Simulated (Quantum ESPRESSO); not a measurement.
# Gd: band-structure run (part 1 of 2)

System: Gd (P6₃/mmc, 2 atoms in the cell).
Method: Kohn-Sham DFT of a periodic cell, PBEsol, SSSP 1.3 efficiency PBE, spin-polarised (Quantum ESPRESSO 7.5).

The structure derives from an entry of the Crystallography Open Database.

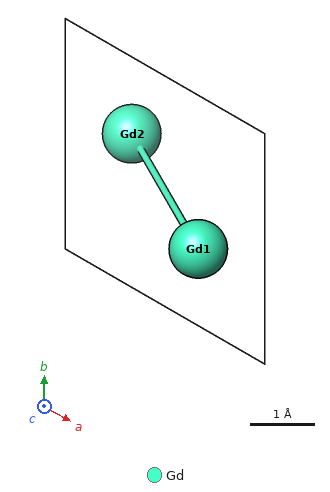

Fig. 1: The structure as given in the input (ball-and-stick view of the cell of the calculation, along the c axis; atoms are numbered from 1 in the order of the input).

Input file
```
&CONTROL
  calculation = 'scf'
  prefix = 'pwscf'
  outdir = './tmp'
  pseudo_dir = './pseudo'
  tprnfor = .true.
  tstress = .true.
  disk_io = 'low'
/
&SYSTEM
  ibrav = 0
  A = 3.636
  nat = 2
  ntyp = 1
  ecutwfc = 55
  ecutrho = 440
  nbnd = 29
  input_dft = 'pbesol'
  occupations = 'smearing'
  smearing = 'fd'
  degauss = 0.00367493
  nspin = 2
  starting_magnetization(1) = 0.3889
/
&ELECTRONS
  conv_thr = 4d-10
  electron_maxstep = 120
  mixing_beta = 0.3
/
ATOMIC_SPECIES
Gd   157.2500 Gd.paw.z_18.atompaw.wentzcovitch.v1.2.upf
CELL_PARAMETERS alat
   1.0000000000    0.0000000000    0.0000000000
  -0.5000000000    0.8660254038    0.0000000000
   0.0000000000    0.0000000000    1.5903740374
ATOMIC_POSITIONS alat
Gd     0.5000000000    0.2886751346    1.1927805281
Gd     0.0000000000    0.5773502692    0.3975935094
K_POINTS automatic
8 8 5 0 0 0
```

File bands.in
```
&CONTROL
  calculation = 'bands'
  prefix = 'pwscf'
  outdir = './tmp'
  pseudo_dir = './pseudo'
  disk_io = 'low'
  verbosity = 'high'
/
&SYSTEM
  ibrav = 0
  A = 3.636
  nat = 2
  ntyp = 1
  ecutwfc = 55
  ecutrho = 440
  nbnd = 29
  input_dft = 'pbesol'
  occupations = 'smearing'
  smearing = 'fd'
  degauss = 0.00367493
  nspin = 2
  starting_magnetization(1) = 0.3889
/
&ELECTRONS
  conv_thr = 1d-08
  electron_maxstep = 120
  mixing_beta = 0.3
  diago_full_acc = .true.
/
ATOMIC_SPECIES
Gd   157.2500 Gd.paw.z_18.atompaw.wentzcovitch.v1.2.upf
CELL_PARAMETERS alat
   1.0000000000    0.0000000000    0.0000000000
  -0.5000000000    0.8660254038    0.0000000000
   0.0000000000    0.0000000000    1.5903740374
ATOMIC_POSITIONS alat
Gd     0.5000000000    0.2886751346    1.1927805281
Gd     0.0000000000    0.5773502692    0.3975935094
K_POINTS crystal
60
 0.0000000000  0.0000000000  0.0000000000 1
 0.0714285714  0.0000000000  0.0000000000 1
 0.1428571429  0.0000000000  0.0000000000 1
 0.2142857143  0.0000000000  0.0000000000 1
 0.2857142857  0.0000000000  0.0000000000 1
 0.3571428571  0.0000000000  0.0000000000 1
 0.4285714286  0.0000000000  0.0000000000 1
 0.5000000000  0.0000000000  0.0000000000 1
 0.4583333333  0.0833333333  0.0000000000 1
 0.4166666667  0.1666666667  0.0000000000 1
 0.3750000000  0.2500000000  0.0000000000 1
 0.3333333333  0.3333333333  0.0000000000 1
 0.2962962963  0.2962962963  0.0000000000 1
 0.2592592593  0.2592592593  0.0000000000 1
 0.2222222222  0.2222222222  0.0000000000 1
 0.1851851852  0.1851851852  0.0000000000 1
 0.1481481481  0.1481481481  0.0000000000 1
 0.1111111111  0.1111111111  0.0000000000 1
 0.0740740741  0.0740740741  0.0000000000 1
 0.0370370370  0.0370370370  0.0000000000 1
 0.0000000000  0.0000000000  0.0000000000 1
 0.0000000000  0.0000000000  0.1250000000 1
 0.0000000000  0.0000000000  0.2500000000 1
 0.0000000000  0.0000000000  0.3750000000 1
 0.0000000000  0.0000000000  0.5000000000 1
 0.0625000000  0.0000000000  0.5000000000 1
 0.1250000000  0.0000000000  0.5000000000 1
 0.1875000000  0.0000000000  0.5000000000 1
 0.2500000000  0.0000000000  0.5000000000 1
 0.3125000000  0.0000000000  0.5000000000 1
 0.3750000000  0.0000000000  0.5000000000 1
 0.4375000000  0.0000000000  0.5000000000 1
 0.5000000000  0.0000000000  0.5000000000 1
 0.4666666667  0.0666666667  0.5000000000 1
 0.4333333333  0.1333333333  0.5000000000 1
 0.4000000000  0.2000000000  0.5000000000 1
 0.3666666667  0.2666666667  0.5000000000 1
 0.3333333333  0.3333333333  0.5000000000 1
 0.3030303030  0.3030303030  0.5000000000 1
 0.2727272727  0.2727272727  0.5000000000 1
 0.2424242424  0.2424242424  0.5000000000 1
 0.2121212121  0.2121212121  0.5000000000 1
 0.1818181818  0.1818181818  0.5000000000 1
 0.1515151515  0.1515151515  0.5000000000 1
 0.1212121212  0.1212121212  0.5000000000 1
 0.0909090909  0.0909090909  0.5000000000 1
 0.0606060606  0.0606060606  0.5000000000 1
 0.0303030303  0.0303030303  0.5000000000 1
 0.0000000000  0.0000000000  0.5000000000 1
 0.5000000000  0.0000000000  0.5000000000 1
 0.5000000000  0.0000000000  0.3750000000 1
 0.5000000000  0.0000000000  0.2500000000 1
 0.5000000000  0.0000000000  0.1250000000 1
 0.5000000000  0.0000000000  0.0000000000 1
 0.3333333333  0.3333333333  0.0000000000 1
 0.3333333333  0.3333333333  0.1000000000 1
 0.3333333333  0.3333333333  0.2000000000 1
 0.3333333333  0.3333333333  0.3000000000 1
 0.3333333333  0.3333333333  0.4000000000 1
 0.3333333333  0.3333333333  0.5000000000 1
```

Launched with:
```bash
OMP_NUM_THREADS=1 pw.x -in pw.in > pw.out
OMP_NUM_THREADS=1 pw.x -in bands.in > bands.out
```

Log
```
This program is part of the open-source Quantum ESPRESSO suite
     for quantum simulation of materials; please cite
         "P. Giannozzi et al., J. Phys.:Condens. Matter 21 395502 (2009);
         "P. Giannozzi et al., J. Phys.:Condens. Matter 29 465901 (2017);
         "P. Giannozzi et al., J. Chem. Phys. 152 154105 (2020);
          URL
     in publications or presentations arising from this work. More details at

     file Gd.paw.z_18.atompaw.wentzcovitch.v1.2.upf: wavefunction(s)  6S 0P 5D 0D 4F 0F renormalized

     IMPORTANT: XC functional enforced from input :
     Exchange-correlation= PBESOL
                           (   1   4  10   8   0   0   0)
     Any further DFT definition will be discarded
     Please, verify this is what you really want

     Message from routine setup:
     using ibrav=0 with symmetry is DISCOURAGED, use correct ibrav instead

     G-vector sticks info
     --------------------
     sticks:   dense  smooth     PW     G-vecs:    dense   smooth      PW
     Sum        1417     721    211                69529    24579    3933

     Using Slab Decomposition

     bravais-lattice index     =            0
     lattice parameter (alat)  =       6.8710  a.u.
     unit-cell volume          =     446.7845 (a.u.)^3
     number of atoms/cell      =            2
     number of atomic types    =            1
     number of electrons       =        36.00
     number of Kohn-Sham states=           29
     kinetic-energy cutoff     =      55.0000  Ry
     charge density cutoff     =     440.0000  Ry
     scf convergence threshold =      4.0E-10
     mixing beta               =       0.3000
     number of iterations used =            8  plain     mixing
     Exchange-correlation= PBESOL
                           (   1   4  10   8   0   0   0)

     celldm(1)=   6.871044  celldm(2)=   0.000000  celldm(3)=   0.000000
     celldm(4)=   0.000000  celldm(5)=   0.000000  celldm(6)=   0.000000

     crystal axes: (cart. coord. in units of alat)
               a(1) = (   1.000000   0.000000   0.000000 )
               a(2) = (  -0.500000   0.866025   0.000000 )
               a(3) = (   0.000000   0.000000   1.590374 )

     reciprocal axes: (cart. coord. in units 2 pi/alat)
               b(1) = (  1.000000  0.577350 -0.000000 )
               b(2) = (  0.000000  1.154701  0.000000 )
               b(3) = (  0.000000 -0.000000  0.628783 )

     PseudoPot. # 1 for Gd read from file:
     Gd.paw.z_18.atompaw.wentzcovitch.v1.2.upf
     Pseudo is Projector augmented-wave + core cor, Zval = 18.0
     Generated using ATOMPAW code
     Shape of augmentation charge: BESSEL
     Using radial grid of 1110 points,  8 beta functions with:
                l(1) =   0
                l(2) =   0
                l(3) =   1
                l(4) =   1
                l(5) =   2
                l(6) =   2
                l(7) =   3
                l(8) =   3
     Q(r) pseudized with 0 coefficients

     atomic species   valence    mass     pseudopotential
     Gd               18.00   157.25000     Gd( 1.00)

     Starting magnetic structure
     atomic species   magnetization
     Gd              0.389

     24 Sym. Ops., with inversion, found (12 have fractional translation)

   Cartesian axes

     site n.     atom                  positions (alat units)
         1        Gd     tau(   1) = (   0.5000000   0.2886751   1.1927805  )
         2        Gd     tau(   2) = (   0.0000000   0.5773503   0.3975935  )

     number of k points=    30  Fermi-Dirac smearing, width (Ry)=  0.0037
                       cart. coord. in units 2pi/alat
        k(    1) = (   0.0000000   0.0000000   0.0000000), wk =   0.0031250
        k(    2) = (   0.0000000   0.0000000   0.1257566), wk =   0.0062500
        k(    3) = (   0.0000000   0.0000000   0.2515132), wk =   0.0062500
        k(    4) = (   0.0000000   0.1443376   0.0000000), wk =   0.0187500
        k(    5) = (   0.0000000   0.1443376   0.1257566), wk =   0.0375000
        k(    6) = (   0.0000000   0.1443376   0.2515132), wk =   0.0375000
        k(    7) = (   0.0000000   0.2886751   0.0000000), wk =   0.0187500
        k(    8) = (   0.0000000   0.2886751   0.1257566), wk =   0.0375000
        k(    9) = (   0.0000000   0.2886751   0.2515132), wk =   0.0375000
        k(   10) = (   0.0000000   0.4330127   0.0000000), wk =   0.0187500
        k(   11) = (   0.0000000   0.4330127   0.1257566), wk =   0.0375000
        k(   12) = (   0.0000000   0.4330127   0.2515132), wk =   0.0375000
        k(   13) = (   0.0000000  -0.5773503   0.0000000), wk =   0.0093750
        k(   14) = (   0.0000000  -0.5773503   0.1257566), wk =   0.0187500
        k(   15) = (   0.0000000  -0.5773503   0.2515132), wk =   0.0187500
        k(   16) = (   0.1250000   0.2165064   0.0000000), wk =   0.0187500
        k(   17) = (   0.1250000   0.2165064   0.1257566), wk =   0.0375000
        k(   18) = (   0.1250000   0.2165064   0.2515132), wk =   0.0375000
        k(   19) = (   0.1250000   0.3608439   0.0000000), wk =   0.0375000
        k(   20) = (   0.1250000   0.3608439   0.1257566), wk =   0.0750000
        k(   21) = (   0.1250000   0.3608439   0.2515132), wk =   0.0750000
        k(   22) = (   0.1250000   0.5051815   0.0000000), wk =   0.0375000
        k(   23) = (   0.1250000   0.5051815   0.1257566), wk =   0.0750000
        k(   24) = (   0.1250000   0.5051815   0.2515132), wk =   0.0750000
        k(   25) = (   0.2500000   0.4330127   0.0000000), wk =   0.0187500
        k(   26) = (   0.2500000   0.4330127   0.1257566), wk =   0.0375000
        k(   27) = (   0.2500000   0.4330127   0.2515132), wk =   0.0375000
        k(   28) = (   0.2500000   0.5773503   0.0000000), wk =   0.0187500
        k(   29) = (   0.2500000   0.5773503   0.1257566), wk =   0.0375000
        k(   30) = (   0.2500000   0.5773503   0.2515132), wk =   0.0375000

     Dense  grid:    69529 G-vectors     FFT dimensions: (  45,  45,  80)

     Smooth grid:    24579 G-vectors     FFT dimensions: (  36,  36,  54)

     Generating pointlists ...
     new r_m :   0.4054 (alat units)  2.7852 (a.u.) for type    1

     Initial potential from superposition of free atoms

     starting charge      35.9897, renormalised to      36.0000
     Starting wfcs are   64 randomized atomic wfcs

     Self-consistent Calculation

     iteration #  1     ecut=    55.00 Ry     beta= 0.30
     Davidson diagonalization with overlap
     ethr =  1.00E-02,  avg # of iterations =  2.2

     total energy              =   -1351.76610411 Ry
     estimated scf accuracy    <       1.25120842 Ry

     total magnetization       =    13.11 Bohr mag/cell
     absolute magnetization    =    13.11 Bohr mag/cell

     iteration #  2     ecut=    55.00 Ry     beta= 0.30
     Davidson diagonalization with overlap
     ethr =  3.48E-03,  avg # of iterations =  4.1

     total energy              =   -1351.92016892 Ry
     estimated scf accuracy    <       4.54195686 Ry

     total magnetization       =    13.11 Bohr mag/cell
     absolute magnetization    =    13.11 Bohr mag/cell

     iteration #  3     ecut=    55.00 Ry     beta= 0.30
     Davidson diagonalization with overlap
     ethr =  3.48E-03,  avg # of iterations =  1.6

     total energy              =   -1352.48258001 Ry
     estimated scf accuracy    <       0.42973122 Ry

     total magnetization       =    15.88 Bohr mag/cell
     absolute magnetization    =    15.88 Bohr mag/cell

     iteration #  4     ecut=    55.00 Ry     beta= 0.30
     Davidson diagonalization with overlap
     ethr =  1.19E-03,  avg # of iterations =  1.1

     total energy              =   -1352.61615251 Ry
     estimated scf accuracy    <       0.67960847 Ry

     total magnetization       =    15.91 Bohr mag/cell
     absolute magnetization    =    15.91 Bohr mag/cell

     iteration #  5     ecut=    55.00 Ry     beta= 0.30
     Davidson diagonalization with overlap
     ethr =  1.19E-03,  avg # of iterations =  2.5

     total energy              =   -1352.75487461 Ry
     estimated scf accuracy    <       0.07935426 Ry

     total magnetization       =    14.98 Bohr mag/cell
     absolute magnetization    =    14.98 Bohr mag/cell

     iteration #  6     ecut=    55.00 Ry     beta= 0.30
     Davidson diagonalization with overlap
     ethr =  2.20E-04,  avg # of iterations =  2.7

     total energy              =   -1352.76115914 Ry
     estimated scf accuracy    <       0.00843884 Ry

     total magnetization       =    15.32 Bohr mag/cell
     absolute magnetization    =    15.32 Bohr mag/cell

     iteration #  7     ecut=    55.00 Ry     beta= 0.30
     Davidson diagonalization with overlap
     ethr =  2.34E-05,  avg # of iterations =  3.4

     total energy              =   -1352.76180091 Ry
     estimated scf accuracy    <       0.00280774 Ry

     total magnetization       =    15.35 Bohr mag/cell
     absolute magnetization    =    15.35 Bohr mag/cell

     iteration #  8     ecut=    55.00 Ry     beta= 0.30
     Davidson diagonalization with overlap
     ethr =  7.80E-06,  avg # of iterations =  2.6

     total energy              =   -1352.76239962 Ry
     estimated scf accuracy    <       0.00012534 Ry

     total magnetization       =    15.33 Bohr mag/cell
     absolute magnetization    =    15.33 Bohr mag/cell

     iteration #  9     ecut=    55.00 Ry     beta= 0.30
     Davidson diagonalization with overlap
     ethr =  3.48E-07,  avg # of iterations =  5.0

     total energy              =   -1352.76260543 Ry
     estimated scf accuracy    <       0.00026604 Ry

     total magnetization       =    15.29 Bohr mag/cell
     absolute magnetization    =    15.29 Bohr mag/cell

     iteration # 10     ecut=    55.00 Ry     beta= 0.30
     Davidson diagonalization with overlap
     ethr =  3.48E-07,  avg # of iterations =  1.6

     total energy              =   -1352.76259699 Ry
     estimated scf accuracy    <       0.00010136 Ry

     total magnetization       =    15.28 Bohr mag/cell
     absolute magnetization    =    15.28 Bohr mag/cell

     iteration # 11     ecut=    55.00 Ry     beta= 0.30
     Davidson diagonalization with overlap
     ethr =  2.82E-07,  avg # of iterations =  1.3

     total energy              =   -1352.76260012 Ry
     estimated scf accuracy    <       0.00001718 Ry

     total magnetization       =    15.26 Bohr mag/cell
     absolute magnetization    =    15.26 Bohr mag/cell

     iteration # 12     ecut=    55.00 Ry     beta= 0.30
     Davidson diagonalization with overlap
     ethr =  4.77E-08,  avg # of iterations =  2.1

     total energy              =   -1352.76260385 Ry
     estimated scf accuracy    <       0.00000106 Ry

     total magnetization       =    15.26 Bohr mag/cell
     absolute magnetization    =    15.26 Bohr mag/cell

     iteration # 13     ecut=    55.00 Ry     beta= 0.30
     Davidson diagonalization with overlap
     ethr =  2.93E-09,  avg # of iterations =  4.7

     total energy              =   -1352.76260565 Ry
     estimated scf accuracy    <       0.00000089 Ry

     total magnetization       =    15.25 Bohr mag/cell
     absolute magnetization    =    15.25 Bohr mag/cell

     iteration # 14     ecut=    55.00 Ry     beta= 0.30
     Davidson diagonalization with overlap
     ethr =  2.48E-09,  avg # of iterations =  1.3

     total energy              =   -1352.76260570 Ry
     estimated scf accuracy    <       0.00000015 Ry

     total magnetization       =    15.25 Bohr mag/cell
     absolute magnetization    =    15.25 Bohr mag/cell

     iteration # 15     ecut=    55.00 Ry     beta= 0.30
     Davidson diagonalization with overlap
     ethr =  4.17E-10,  avg # of iterations =  2.9

     total energy              =   -1352.76260575 Ry
     estimated scf accuracy    <          1.1E-09 Ry

     total magnetization       =    15.25 Bohr mag/cell
     absolute magnetization    =    15.25 Bohr mag/cell

     iteration # 16     ecut=    55.00 Ry     beta= 0.30
     Davidson diagonalization with overlap
     ethr =  2.93E-12,  avg # of iterations =  7.5

     total energy              =   -1352.76260575 Ry
     estimated scf accuracy    <       0.00000001 Ry

     total magnetization       =    15.25 Bohr mag/cell
     absolute magnetization    =    15.25 Bohr mag/cell

     iteration # 17     ecut=    55.00 Ry     beta= 0.30
     Davidson diagonalization with overlap
     ethr =  2.93E-12,  avg # of iterations =  3.4

     Magnetic moment per site  (integrated on atomic sphere of radius R)
     atom   1 (R=0.405)  charge= 16.5074  magn=  7.3486
     atom   2 (R=0.405)  charge= 16.5074  magn=  7.3486

     End of self-consistent calculation

 ------ SPIN UP ------------

          k = 0.0000 0.0000 0.0000 (  3067 PWs)   bands (ev):

   -33.2144 -33.1452 -10.9658 -10.3532 -10.3532 -10.2465 -10.2465 -10.2295
     7.0199   7.3914   7.4115   7.4161   7.4627   7.4627   7.4635   7.4635
     7.4863   7.4863   7.4890   7.5252   7.5252   7.5539   7.5593   9.6164
    13.1618  13.3973  13.3973  13.5676  14.0242

          k = 0.0000 0.0000 0.1258 (  3050 PWs)   bands (ev):

   -33.2079 -33.1518 -10.8999 -10.3431 -10.3431 -10.3048 -10.2568 -10.2568
     7.2892   7.3925   7.4074   7.4301   7.4411   7.4411   7.4675   7.4675
     7.4850   7.4947   7.4947   7.5377   7.5377   7.5544   7.5588   9.5057
    12.7848  13.2723  13.2723  13.3242  13.8156

          k = 0.0000 0.0000 0.2515 (  3092 PWs)   bands (ev):

   -33.1906 -33.1692 -10.7235 -10.4965 -10.3166 -10.3166 -10.2836 -10.2836
     7.3791   7.3906   7.4343   7.4343   7.4443   7.4443   7.4491   7.4715
     7.5253   7.5253   7.5421   7.5421   7.5558   7.5574   8.0581   8.9628
    12.4826  12.8027  13.2311  13.2311  13.4468

          k = 0.0000 0.1443 0.0000 (  3058 PWs)   bands (ev):

   -33.2067 -33.1422 -10.9318 -10.4265 -10.3771 -10.3229 -10.2568 -10.2451
     7.3513   7.3956   7.4281   7.4479   7.4546   7.4573   7.4591   7.4705
     7.4896   7.4918   7.4981   7.5148   7.5183   7.5395   7.5481   9.9660
    12.6791  12.7621  13.6652  13.7629  14.0743

          k = 0.0000 0.1443 0.1258 (  3057 PWs)   bands (ev):

   -33.2006 -33.1484 -10.8750 -10.4126 -10.3743 -10.3658 -10.2718 -10.2684
     7.3881   7.4164   7.4254   7.4375   7.4443   7.4677   7.4717   7.4814
     7.4942   7.4946   7.5292   7.5313   7.5402   7.5476   7.6630   9.8642
    12.2853  12.7990  13.3654  13.5566  13.7211

          k = 0.0000 0.1443 0.2515 (  3061 PWs)   bands (ev):

   -33.1845 -33.1646 -10.7234 -10.5312 -10.3709 -10.3359 -10.3201 -10.2987
     7.3899   7.4002   7.4319   7.4388   7.4400   7.4489   7.4574   7.4775
     7.5145   7.5223   7.5325   7.5370   7.5413   7.5448   8.3818   9.2942
    12.1305  12.6092  13.0165  13.3842  13.5036

          k = 0.0000 0.2887 0.0000 (  3078 PWs)   bands (ev):

   -33.1873 -33.1357 -10.8402 -10.6031 -10.4983 -10.4318 -10.2919 -10.2841
     7.4016   7.4300   7.4491   7.4496   7.4510   7.4620   7.4857   7.4867
     7.4914   7.4961   7.5035   7.5078   7.5118   7.5452   8.3381  10.6237
    11.7622  12.1098  13.1676  13.6953  13.7230

          k = 0.0000 0.2887 0.1258 (  3067 PWs)   bands (ev):

   -33.1824 -33.1407 -10.8220 -10.5755 -10.5328 -10.4179 -10.3055 -10.2984
     7.4028   7.4235   7.4482   7.4488   7.4559   7.4627   7.4719   7.4786
     7.4983   7.5032   7.5063   7.5087   7.5148   7.5463   8.5456  10.5772
    11.5031  12.1864  13.0038  13.5648  13.7832

          k = 0.0000 0.2887 0.2515 (  3078 PWs)   bands (ev):

   -33.1696 -33.1536 -10.7599 -10.6593 -10.4580 -10.3814 -10.3623 -10.3357
     7.4086   7.4186   7.4381   7.4444   7.4480   7.4568   7.4709   7.4887
     7.5008   7.5009   7.5055   7.5170   7.5264   7.5417   9.1331   9.9595
    11.6562  12.1508  12.7867  13.1853  14.0218

          k = 0.0000 0.4330 0.0000 (  3096 PWs)   bands (ev):

   -33.1655 -33.1316 -10.7782 -10.7227 -10.6626 -10.4836 -10.3643 -10.3134
     7.3972   7.4192   7.4425   7.4558   7.4624   7.4687   7.4714   7.4929
     7.4985   7.5013   7.5039   7.5174   7.5274   7.5481   9.4280  10.5634
    11.0463  11.9742  13.2871  13.3222  13.4933
```

The PBEsol band structure behind this (2 atoms in its input) took 8.7 min (wall time) on one thread of Arm Neoverse V1. The host was shared, so the time is rough.
